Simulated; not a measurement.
**Single-point calculation of CH3AlOSi**

The run: single-point calculation of CH3AlOSi. Method and program: RKS wB97M-V/def2-TZVPP.

The geometry comes from this level: PBE0-D4/def2-TZVP.

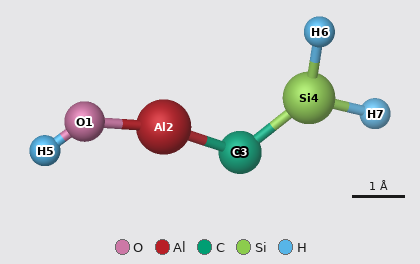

Figure 1. The structure (ball-and-stick view, seen at a tilt; atoms are numbered from 1 in the order of the input). Sticks mark near contacts. Bond lengths as drawn: Al–C 1.80 Å, Al–O 1.67 Å, C–Si 1.71 Å, H–O 0.95 Å and H–Si 1.49 Å.

## Input file
```yaml
crystal:
  periodic: [false, false, false]
  atoms:
    - {symbol: O, position_ang: [-2.279450, -0.304597, -1.393253]}
    - {symbol: Al, position_ang: [-0.818478, -0.049392, -0.617178]}
    - {symbol: C, position_ang: [0.512540, 0.123942, 0.586073]}
    - {symbol: Si, position_ang: [2.027558, 0.563473, -0.065748]}
    - {symbol: H, position_ang: [-3.143391, -0.547167, -1.068817]}
    - {symbol: H, position_ang: [2.492559, 0.840609, -1.458993]}
    - {symbol: H, position_ang: [3.202424, 0.736648, 0.833715]}
basis:
  gaussian: {orbitals: def2-TZVPP}
hamiltonian: {xc: {name: wB97M-V}}
```

Launched with:
```bash
dft run in.yaml --threads 2 --pin off --events-out ev --progress --plain --max-ram 4352MiB
```

## The program's output
```
Functional definition: wB97M-V
  name "wB97M-V"
  cite "Mardirossian & Head-Gordon, J. Chem. Phys. 144, 214110 (2016) doi:10.1063/1.4952647"
  cite "Becke, J. Chem. Phys. 107, 8554 (1997) doi:10.1063/1.475007"
  cite "Vydrov & Van Voorhis, J. Chem. Phys. 133, 244103 (2010) doi:10.1063/1.3521275"
  # Of w^i u^j: cxij and so on, Table III.
  parameter omega = 0.3/bohr
  parameter cx = 0.15
  parameter cx01 = 1.007
  parameter cx10 = 0.259
  parameter css00 = 0.443
  parameter css04 = -1.437
  parameter css10 = -4.535
  parameter css20 = -3.390
  parameter css43 = 4.278
  parameter cos00 = 1.000
  parameter cos10 = 1.358
  parameter cos20 = 2.924
  parameter cos21 = -8.812
  parameter cos60 = -1.390
  parameter cos61 = 9.142
  parameter b = 6.0
  parameter c = 0.01
  gx(w, u) = 1 - cx + cx01*u + cx10*w
  gss(w, u) = css00 + css04*u^4 + css10*w + css20*w^2 + css43*w^4*u^3
  gos(w, u) = cos00 + cos10*w + (cos20 + cos21*u)*w^2 + (cos60 + cos61*u)*w^6
  exchange = spin_sum(e_x_unif_sr(omega)*gx(b97_w, b97_u_x)) + cx*exact_x_sr(omega) + exact_x_lr(omega)
  correlation = spin_sum(e_c_pw_mod_same_spin*gss(b97_w, b97_u_same))
      + integral(e_c_pw_mod_opposite_spin*gos(b97_w_opposite, b97_u_opposite)) + vv10(b, c)
1071 factors; their error is unknown
244 factors; integrals over basis functions are off by at most 1.8e-5 eV
mean field evaluation 1: about -17594.3995 eV, gradient 7.2e1 eV
mean field evaluation 2: about -17587.0303 eV, gradient 8.5e1 eV
mean field evaluation 4: about -17605.0600 eV, gradient 6.3e0 eV
mean field evaluation 8: about -17605.1453 eV, gradient 7.5e-2 eV
mean field evaluation 16: about -17605.1568 eV, gradient 7.6e-5 eV
mean field -17605.15676301 eV, -646.9775778366 hartree, gradient 7.6e-5 eV, S^2 0.000000; 0 other end points of the search recorded, 0 dependent functions left out
reference -17605.15681513 eV, -646.9775797523 hartree; 22, 22 occupied and 166, 166 virtual orbitals, 1071 factors
Total energy: -17605.15681513 eV, -646.9775797523 hartree
```

## Summary

```csv
quantity,value
outcome,converged
total energy,−17605.1568 eV
SCF solution under orbital rotations,stable
hardware,"2 threads of Arm Neoverse V2, 23 GiB of memory available, shared host"
wall time,7.5 s (CPU time 14 s)
peak memory,0.5 GiB
```
